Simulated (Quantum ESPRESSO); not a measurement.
Run report: CuWO$_{4}$, band-structure run (part 1 of 4)

System: CuWO$_{4}$ (P-1, 12 atoms in the cell).
Method: Kohn-Sham DFT of a periodic cell, PBEsol, GBRV 1.5 PBEsol, no spin polarisation (Quantum ESPRESSO 7.5).

The structure derives from an entry of the Crystallography Open Database.

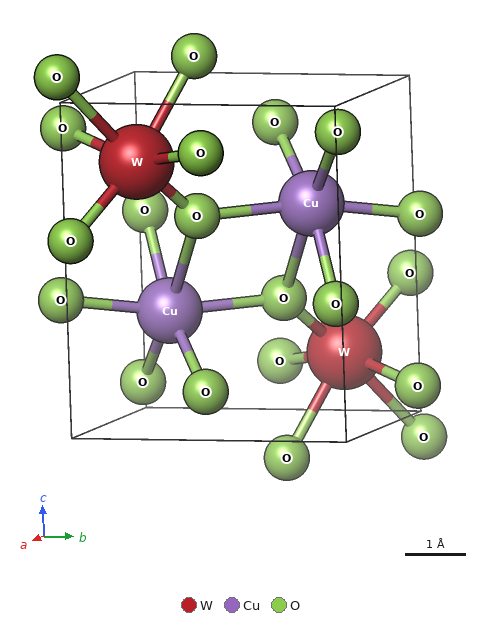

Figure 1. The structure (ball-and-stick view of the cell of the calculation, seen slightly off an axis; bonded neighbours outside the cell are drawn too). An atom can appear more than once, as a periodic image. Near neighbours in the periodic cell (some may lie outside the picture): W has 6 O at 1.73 to 2.24 Å; Cu has 6 O at 1.93 to 2.45 Å; O has 1 Cu at 1.94 to 2.30 Å and 2 W at 1.86 to 2.24 Å; O has 2 Cu at 1.93 to 2.45 Å and 1 W at 1.73 to 1.89 Å.

## Input
```
&CONTROL
  calculation = 'scf'
  prefix = 'pwscf'
  outdir = './tmp'
  pseudo_dir = './pseudo'
  tprnfor = .true.
  tstress = .true.
  disk_io = 'low'
/
&SYSTEM
  ibrav = 0
  celldm(1) = 8
  nat = 12
  ntyp = 3
  ecutwfc = 56
  ecutrho = 448
  nbnd = 73
  occupations = 'smearing'
  smearing = 'fd'
  degauss = 0.00367493
/
&ELECTRONS
  conv_thr = 2.4d-09
  electron_maxstep = 120
  mixing_beta = 0.5
/
ATOMIC_SPECIES
W    183.8400 w_pbesol_v1.2.uspp.F.UPF
Cu    63.5460 cu_pbesol_v1.2.uspp.F.UPF
O     15.9990 o_pbesol_v1.2.uspp.F.UPF
CELL_PARAMETERS alat
  1.1093637214616   0.0000000000000   0.0000000000000
  0.0490111256506   1.1501774026444   0.0000000000000
  0.1728010651790   0.0318361699831   1.3655729172783
ATOMIC_POSITIONS crystal
W      0.9834000000    0.2670000000    0.8255000000
W      0.0166000000    0.7330000000    0.1745000000
Cu     0.5038000000    0.2362000000    0.3379000000
Cu     0.4962000000    0.7638000000    0.6621000000
O      0.2155000000    0.0512000000    0.0964000000
O      0.7845000000    0.9488000000    0.9036000000
O      0.2707000000    0.0956000000    0.6141000000
O      0.7293000000    0.9044000000    0.3859000000
O      0.7757000000    0.4324000000    0.1231000000
O      0.2243000000    0.5676000000    0.8769000000
O      0.7519000000    0.4171000000    0.6444000000
O      0.2481000000    0.5829000000    0.3556000000
K_POINTS automatic
5 5 4 0 0 0
```

## File bands.in
```
&CONTROL
  calculation = 'bands'
  prefix = 'pwscf'
  outdir = './tmp'
  pseudo_dir = './pseudo'
  disk_io = 'low'
  verbosity = 'high'
/
&SYSTEM
  ibrav = 0
  celldm(1) = 8
  nat = 12
  ntyp = 3
  ecutwfc = 56
  ecutrho = 448
  nbnd = 73
  occupations = 'smearing'
  smearing = 'fd'
  degauss = 0.00367493
/
&ELECTRONS
  conv_thr = 1d-08
  electron_maxstep = 120
  mixing_beta = 0.5
  diago_full_acc = .true.
  startingwfc = 'random'
/
ATOMIC_SPECIES
W    183.8400 w_pbesol_v1.2.uspp.F.UPF
Cu    63.5460 cu_pbesol_v1.2.uspp.F.UPF
O     15.9990 o_pbesol_v1.2.uspp.F.UPF
CELL_PARAMETERS alat
  1.1093637214616   0.0000000000000   0.0000000000000
  0.0490111256506   1.1501774026444   0.0000000000000
  0.1728010651790   0.0318361699831   1.3655729172783
ATOMIC_POSITIONS crystal
W      0.9834000000    0.2670000000    0.8255000000
W      0.0166000000    0.7330000000    0.1745000000
Cu     0.5038000000    0.2362000000    0.3379000000
Cu     0.4962000000    0.7638000000    0.6621000000
O      0.2155000000    0.0512000000    0.0964000000
O      0.7845000000    0.9488000000    0.9036000000
O      0.2707000000    0.0956000000    0.6141000000
O      0.7293000000    0.9044000000    0.3859000000
O      0.7757000000    0.4324000000    0.1231000000
O      0.2243000000    0.5676000000    0.8769000000
O      0.7519000000    0.4171000000    0.6444000000
O      0.2481000000    0.5829000000    0.3556000000
K_POINTS crystal
60
 0.0000000000  0.5000000000  0.0000000000 1
 0.0000000000  0.4166666667  0.0000000000 1
 0.0000000000  0.3333333333  0.0000000000 1
 0.0000000000  0.2500000000  0.0000000000 1
 0.0000000000  0.1666666667  0.0000000000 1
 0.0000000000  0.0833333333  0.0000000000 1
 0.0000000000  0.0000000000  0.0000000000 1
 0.0000000000  0.0000000000  0.1000000000 1
 0.0000000000  0.0000000000  0.2000000000 1
 0.0000000000  0.0000000000  0.3000000000 1
 0.0000000000  0.0000000000  0.4000000000 1
 0.0000000000  0.0000000000  0.5000000000 1
 0.0000000000  0.5000000000  0.5000000000 1
 0.0000000000  0.4375000000  0.4375000000 1
 0.0000000000  0.3750000000  0.3750000000 1
 0.0000000000  0.3125000000  0.3125000000 1
 0.0000000000  0.2500000000  0.2500000000 1
 0.0000000000  0.1875000000  0.1875000000 1
 0.0000000000  0.1250000000  0.1250000000 1
 0.0000000000  0.0625000000  0.0625000000 1
 0.0000000000  0.0000000000  0.0000000000 1
 0.0714285714  0.0000000000  0.0000000000 1
 0.1428571429  0.0000000000  0.0000000000 1
 0.2142857143  0.0000000000  0.0000000000 1
 0.2857142857  0.0000000000  0.0000000000 1
 0.3571428571  0.0000000000  0.0000000000 1
 0.4285714286  0.0000000000  0.0000000000 1
 0.5000000000  0.0000000000  0.0000000000 1
 0.5000000000  0.5000000000  0.0000000000 1
 0.4500000000  0.4500000000  0.0000000000 1
 0.4000000000  0.4000000000  0.0000000000 1
 0.3500000000  0.3500000000  0.0000000000 1
 0.3000000000  0.3000000000  0.0000000000 1
 0.2500000000  0.2500000000  0.0000000000 1
 0.2000000000  0.2000000000  0.0000000000 1
 0.1500000000  0.1500000000  0.0000000000 1
 0.1000000000  0.1000000000  0.0000000000 1
 0.0500000000  0.0500000000  0.0000000000 1
 0.0000000000  0.0000000000  0.0000000000 1
 0.0555555556  0.0000000000  0.0555555556 1
 0.1111111111  0.0000000000  0.1111111111 1
 0.1666666667  0.0000000000  0.1666666667 1
 0.2222222222  0.0000000000  0.2222222222 1
 0.2777777778  0.0000000000  0.2777777778 1
 0.3333333333  0.0000000000  0.3333333333 1
 0.3888888889  0.0000000000  0.3888888889 1
 0.4444444444  0.0000000000  0.4444444444 1
 0.5000000000  0.0000000000  0.5000000000 1
 0.5000000000  0.5000000000  0.5000000000 1
 0.4545454545  0.4545454545  0.4545454545 1
 0.4090909091  0.4090909091  0.4090909091 1
 0.3636363636  0.3636363636  0.3636363636 1
 0.3181818182  0.3181818182  0.3181818182 1
 0.2727272727  0.2727272727  0.2727272727 1
 0.2272727273  0.2272727273  0.2272727273 1
 0.1818181818  0.1818181818  0.1818181818 1
 0.1363636364  0.1363636364  0.1363636364 1
 0.0909090909  0.0909090909  0.0909090909 1
 0.0454545455  0.0454545455  0.0454545455 1
 0.0000000000  0.0000000000  0.0000000000 1
```

Run on 2 threads of Intel Xeon (Granite Rapids), 192 GiB of memory available, shared host.

Run as:
```bash
OMP_NUM_THREADS=1 mpirun -n 2 pw.x -nk 2 -in pw.in > pw.out
OMP_NUM_THREADS=1 mpirun -n 2 pw.x -nk 2 -in bands.in > bands.out
```

## The program's output
```
This program is part of the open-source Quantum ESPRESSO suite
     for quantum simulation of materials; please cite
         "P. Giannozzi et al., J. Phys.:Condens. Matter 21 395502 (2009);
         "P. Giannozzi et al., J. Phys.:Condens. Matter 29 465901 (2017);
         "P. Giannozzi et al., J. Chem. Phys. 152 154105 (2020);
          URL
     in publications or presentations arising from this work. More details at

     Message from routine setup:
     using ibrav=0 with symmetry is DISCOURAGED, use correct ibrav instead

     K-points division:     npool     =       2
     Subspace diagonalization in iterative solution of the eigenvalue problem:
     a serial algorithm will be used

     G-vector sticks info
     --------------------
     sticks:   dense  smooth     PW     G-vecs:    dense   smooth      PW
     Sum        2903    1451    415               142783    50505    7673

     Using Slab Decomposition

     bravais-lattice index     =            0
     lattice parameter (alat)  =       8.0000  a.u.
     unit-cell volume          =     892.1208 (a.u.)^3
     number of atoms/cell      =           12
     number of atomic types    =            3
     number of electrons       =       114.00
     number of Kohn-Sham states=           73
     kinetic-energy cutoff     =      56.0000  Ry
     charge density cutoff     =     448.0000  Ry
     scf convergence threshold =      2.4E-09
     mixing beta               =       0.5000
     number of iterations used =            8  plain     mixing
     Exchange-correlation= SLA  PW   PSX  PSC
                           (   1   4  10   8   0   0   0)

     celldm(1)=   8.000000  celldm(2)=   0.000000  celldm(3)=   0.000000
     celldm(4)=   0.000000  celldm(5)=   0.000000  celldm(6)=   0.000000

     crystal axes: (cart. coord. in units of alat)
               a(1) = (   1.109364   0.000000   0.000000 )
               a(2) = (   0.049011   1.150177   0.000000 )
               a(3) = (   0.172801   0.031836   1.365573 )

     reciprocal axes: (cart. coord. in units 2 pi/alat)
               b(1) = (  0.901418 -0.038411 -0.113171 )
               b(2) = (  0.000000  0.869431 -0.020269 )
               b(3) = (  0.000000  0.000000  0.732293 )

     PseudoPot. # 1 for W  read from file:
     w_pbesol_v1.2.uspp.F.UPF
     Pseudo is Ultrasoft + core correction, Zval = 14.0
     Generated by new atomic code, or converted to UPF format
     Using radial grid of  923 points,  8 beta functions with:
                l(1) =   0
                l(2) =   0
                l(3) =   0
                l(4) =   1
                l(5) =   1
                l(6) =   2
                l(7) =   2
                l(8) =   3
     Q(r) pseudized with  6 coefficients,  rinner =    1.350   1.350   1.350
                                                       1.350   1.350   1.350
                                                       1.350

     PseudoPot. # 2 for Cu read from file:
     cu_pbesol_v1.2.uspp.F.UPF
     Pseudo is Ultrasoft + core correction, Zval = 19.0
     Generated by new atomic code, or converted to UPF format
     Using radial grid of  867 points,  6 beta functions with:
                l(1) =   0
                l(2) =   0
                l(3) =   1
                l(4) =   1
                l(5) =   2
                l(6) =   2
     Q(r) pseudized with  8 coefficients,  rinner =    1.150   1.150   1.150
                                                       1.150   1.150

     PseudoPot. # 3 for O  read from file:
     o_pbesol_v1.2.uspp.F.UPF
     Pseudo is Ultrasoft + core correction, Zval =  6.0
     Generated by new atomic code, or converted to UPF format
     Using radial grid of  737 points,  5 beta functions with:
                l(1) =   0
                l(2) =   0
                l(3) =   1
                l(4) =   1
                l(5) =   2
     Q(r) pseudized with  8 coefficients,  rinner =    0.900   0.900   0.900
                                                       0.900   0.900

     atomic species   valence    mass     pseudopotential
     W                14.00   183.84000     W ( 1.00)
     Cu               19.00    63.54600     Cu( 1.00)
     O                 6.00    15.99900     O ( 1.00)

      2 Sym. Ops., with inversion, found

   Cartesian axes

     site n.     atom                  positions (alat units)
         1        W      tau(   1) = (   1.2466815   0.3333781   1.1272804  )
         2        W      tau(   2) = (   0.0844944   0.8486354   0.2382925  )
         3        Cu     tau(   3) = (   0.6288634   0.2824293   0.4614271  )
         4        Cu     tau(   4) = (   0.7023126   0.8995842   0.9041458  )
         5        O      tau(   5) = (   0.2582353   0.0619581   0.1316412  )
         6        O      tau(   6) = (   1.0729406   1.1200555   1.2339317  )
         7        O      tau(   7) = (   0.4111074   0.1295076   0.8385983  )
         8        O      tau(   8) = (   0.9200686   1.0525060   0.5269746  )
         9        O      tau(   9) = (   0.9029977   0.5012557   0.1681020  )
        10        O      tau(  10) = (   0.4281783   0.6807578   1.1974709  )
        11        O      tau(  11) = (   0.9659261   0.5002542   0.8799752  )
        12        O      tau(  12) = (   0.3652498   0.6817594   0.4855977  )

     number of k points=    51  Fermi-Dirac smearing, width (Ry)=  0.0037
                       cart. coord. in units 2pi/alat
        k(    1) = (   0.0000000   0.0000000   0.0000000), wk =   0.0200000
        k(    2) = (   0.0000000   0.0000000   0.1830733), wk =   0.0400000
        k(    3) = (   0.0000000   0.0000000  -0.3661467), wk =   0.0200000
        k(    4) = (   0.0000000   0.1738862  -0.0040539), wk =   0.0400000
        k(    5) = (   0.0000000   0.1738862   0.1790195), wk =   0.0400000
        k(    6) = (   0.0000000   0.1738862  -0.3702006), wk =   0.0400000
        k(    7) = (   0.0000000   0.1738862  -0.1871272), wk =   0.0400000
        k(    8) = (   0.0000000   0.3477724  -0.0081078), wk =   0.0400000
        k(    9) = (   0.0000000   0.3477724   0.1749656), wk =   0.0400000
        k(   10) = (   0.0000000   0.3477724  -0.3742545), wk =   0.0400000
        k(   11) = (   0.0000000   0.3477724  -0.1911811), wk =   0.0400000
        k(   12) = (   0.1802835  -0.0076822  -0.0226342), wk =   0.0400000
        k(   13) = (   0.1802835  -0.0076822   0.1604392), wk =   0.0400000
        k(   14) = (   0.1802835  -0.0076822  -0.3887809), wk =   0.0400000
        k(   15) = (   0.1802835  -0.0076822  -0.2057075), wk =   0.0400000
        k(   16) = (   0.1802835   0.1662040  -0.0266881), wk =   0.0400000
        k(   17) = (   0.1802835   0.1662040   0.1563853), wk =   0.0400000
        k(   18) = (   0.1802835   0.1662040  -0.3928347), wk =   0.0400000
        k(   19) = (   0.1802835   0.1662040  -0.2097614), wk =   0.0400000
        k(   20) = (   0.1802835   0.3400902  -0.0307419), wk =   0.0400000
        k(   21) = (   0.1802835   0.3400902   0.1523314), wk =   0.0400000
        k(   22) = (   0.1802835   0.3400902  -0.3968886), wk =   0.0400000
        k(   23) = (   0.1802835   0.3400902  -0.2138153), wk =   0.0400000
        k(   24) = (   0.1802835  -0.3554546  -0.0145264), wk =   0.0400000
        k(   25) = (   0.1802835  -0.3554546   0.1685469), wk =   0.0400000
        k(   26) = (   0.1802835  -0.3554546  -0.3806731), wk =   0.0400000
        k(   27) = (   0.1802835  -0.3554546  -0.1975998), wk =   0.0400000
        k(   28) = (   0.1802835  -0.1815684  -0.0185803), wk =   0.0400000
        k(   29) = (   0.1802835  -0.1815684   0.1644931), wk =   0.0400000
        k(   30) = (   0.1802835  -0.1815684  -0.3847270), wk =   0.0400000
        k(   31) = (   0.1802835  -0.1815684  -0.2016536), wk =   0.0400000
        k(   32) = (   0.3605670  -0.0153644  -0.0452683), wk =   0.0400000
        k(   33) = (   0.3605670  -0.0153644   0.1378050), wk =   0.0400000
        k(   34) = (   0.3605670  -0.0153644  -0.4114150), wk =   0.0400000
        k(   35) = (   0.3605670  -0.0153644  -0.2283417), wk =   0.0400000
        k(   36) = (   0.3605670   0.1585218  -0.0493222), wk =   0.0400000
        k(   37) = (   0.3605670   0.1585218   0.1337511), wk =   0.0400000
        k(   38) = (   0.3605670   0.1585218  -0.4154689), wk =   0.0400000
        k(   39) = (   0.3605670   0.1585218  -0.2323956), wk =   0.0400000
        k(   40) = (   0.3605670   0.3324080  -0.0533761), wk =   0.0400000
        k(   41) = (   0.3605670   0.3324080   0.1296972), wk =   0.0400000
        k(   42) = (   0.3605670   0.3324080  -0.4195228), wk =   0.0400000
        k(   43) = (   0.3605670   0.3324080  -0.2364495), wk =   0.0400000
        k(   44) = (   0.3605670  -0.3631368  -0.0371606), wk =   0.0400000
        k(   45) = (   0.3605670  -0.3631368   0.1459128), wk =   0.0400000
        k(   46) = (   0.3605670  -0.3631368  -0.4033073), wk =   0.0400000
        k(   47) = (   0.3605670  -0.3631368  -0.2202339), wk =   0.0400000
        k(   48) = (   0.3605670  -0.1892506  -0.0412145), wk =   0.0400000
        k(   49) = (   0.3605670  -0.1892506   0.1418589), wk =   0.0400000
        k(   50) = (   0.3605670  -0.1892506  -0.4073612), wk =   0.0400000
        k(   51) = (   0.3605670  -0.1892506  -0.2242878), wk =   0.0400000

     Dense  grid:   142783 G-vectors     FFT dimensions: (  60,  64,  75)

     Smooth grid:    50505 G-vectors     FFT dimensions: (  45,  45,  54)

     Check: negative core charge=   -0.000001

     Initial potential from superposition of free atoms

     starting charge     111.7994, renormalised to     114.0000

     negative rho (up, down):  1.288E-01 0.000E+00
     Starting wfcs are   84 randomized atomic wfcs

     Self-consistent Calculation

     iteration #  1     ecut=    56.00 Ry     beta= 0.50
     Davidson diagonalization with overlap
     ethr =  1.00E-02,  avg # of iterations =  2.1

     negative rho (up, down):  1.266E-01 0.000E+00

     total energy              =   -1380.96532834 Ry
     estimated scf accuracy    <       5.01639598 Ry

     iteration #  2     ecut=    56.00 Ry     beta= 0.50
     Davidson diagonalization with overlap
     ethr =  4.40E-03,  avg # of iterations =  2.3

     negative rho (up, down):  1.303E-01 0.000E+00

     total energy              =   -1375.26140820 Ry
     estimated scf accuracy    <      61.63880619 Ry

     iteration #  3     ecut=    56.00 Ry     beta= 0.50
     Davidson diagonalization with overlap
     ethr =  4.40E-03,  avg # of iterations =  2.0

     negative rho (up, down):  1.320E-01 0.000E+00

     total energy              =   -1383.06665279 Ry
     estimated scf accuracy    <       5.19591129 Ry

     iteration #  4     ecut=    56.00 Ry     beta= 0.50
     Davidson diagonalization with overlap
     ethr =  4.40E-03,  avg # of iterations =  1.0

     negative rho (up, down):  1.321E-01 0.000E+00

     total energy              =   -1383.28783833 Ry
     estimated scf accuracy    <       1.81854628 Ry

     iteration #  5     ecut=    56.00 Ry     beta= 0.50
     Davidson diagonalization with overlap
     ethr =  1.60E-03,  avg # of iterations =  1.0

     negative rho (up, down):  1.322E-01 0.000E+00

     total energy              =   -1383.14159829 Ry
     estimated scf accuracy    <       1.12079794 Ry

     iteration #  6     ecut=    56.00 Ry     beta= 0.50
     Davidson diagonalization with overlap
     ethr =  9.83E-04,  avg # of iterations =  1.0

     negative rho (up, down):  1.324E-01 0.000E+00

     total energy              =   -1383.14650352 Ry
     estimated scf accuracy    <       0.23599105 Ry

     iteration #  7     ecut=    56.00 Ry     beta= 0.50
     Davidson diagonalization with overlap
     ethr =  2.07E-04,  avg # of iterations =  1.2

     negative rho (up, down):  1.325E-01 0.000E+00

     total energy              =   -1383.15278901 Ry
     estimated scf accuracy    <       0.05255132 Ry

     iteration #  8     ecut=    56.00 Ry     beta= 0.50
     Davidson diagonalization with overlap
     ethr =  4.61E-05,  avg # of iterations =  2.8

     negative rho (up, down):  1.325E-01 0.000E+00

     total energy              =   -1383.14365991 Ry
     estimated scf accuracy    <       0.03469554 Ry

     iteration #  9     ecut=    56.00 Ry     beta= 0.50
     Davidson diagonalization with overlap
     ethr =  3.04E-05,  avg # of iterations =  3.3

     negative rho (up, down):  1.325E-01 0.000E+00

     total energy              =   -1383.14784305 Ry
     estimated scf accuracy    <       0.00072675 Ry

     iteration # 10     ecut=    56.00 Ry     beta= 0.50
     Davidson diagonalization with overlap
     ethr =  6.37E-07,  avg # of iterations =  7.6

     negative rho (up, down):  1.325E-01 0.000E+00

     total energy              =   -1383.14810164 Ry
     estimated scf accuracy    <       0.00007645 Ry

     iteration # 11     ecut=    56.00 Ry     beta= 0.50
     Davidson diagonalization with overlap
     ethr =  6.71E-08,  avg # of iterations =  2.0

     negative rho (up, down):  1.325E-01 0.000E+00

     total energy              =   -1383.14810258 Ry
     estimated scf accuracy    <       0.00003544 Ry

     iteration # 12     ecut=    56.00 Ry     beta= 0.50
     Davidson diagonalization with overlap
     ethr =  3.11E-08,  avg # of iterations =  2.0

     negative rho (up, down):  1.325E-01 0.000E+00

     total energy              =   -1383.14810901 Ry
     estimated scf accuracy    <       0.00000617 Ry

     iteration # 13     ecut=    56.00 Ry     beta= 0.50
     Davidson diagonalization with overlap
     ethr =  5.41E-09,  avg # of iterations =  1.2

     negative rho (up, down):  1.325E-01 0.000E+00

     total energy              =   -1383.14811007 Ry
     estimated scf accuracy    <       0.00000025 Ry

     iteration # 14     ecut=    56.00 Ry     beta= 0.50
     Davidson diagonalization with overlap
     ethr =  2.19E-10,  avg # of iterations =  4.2

     negative rho (up, down):  1.325E-01 0.000E+00

     total energy              =   -1383.14811014 Ry
     estimated scf accuracy    <       0.00000002 Ry

     iteration # 15     ecut=    56.00 Ry     beta= 0.50
     Davidson diagonalization with overlap
     ethr =  1.63E-11,  avg # of iterations =  2.9

     negative rho (up, down):  1.325E-01 0.000E+00

     total energy              =   -1383.14811014 Ry
     estimated scf accuracy    <          6.7E-09 Ry

     iteration # 16     ecut=    56.00 Ry     beta= 0.50
     Davidson diagonalization with overlap
     ethr =  5.91E-12,  avg # of iterations =  2.0

     negative rho (up, down):  1.325E-01 0.000E+00

     End of self-consistent calculation

          k = 0.0000 0.0000 0.0000 (  6293 PWs)   bands (ev):
```

Time and hardware: the PBEsol band structure behind this (12 atoms in its input) took 8.5 min on 2 MPI ranks of Intel Xeon 6975P-C (Granite Rapids). The machine was shared with other jobs.
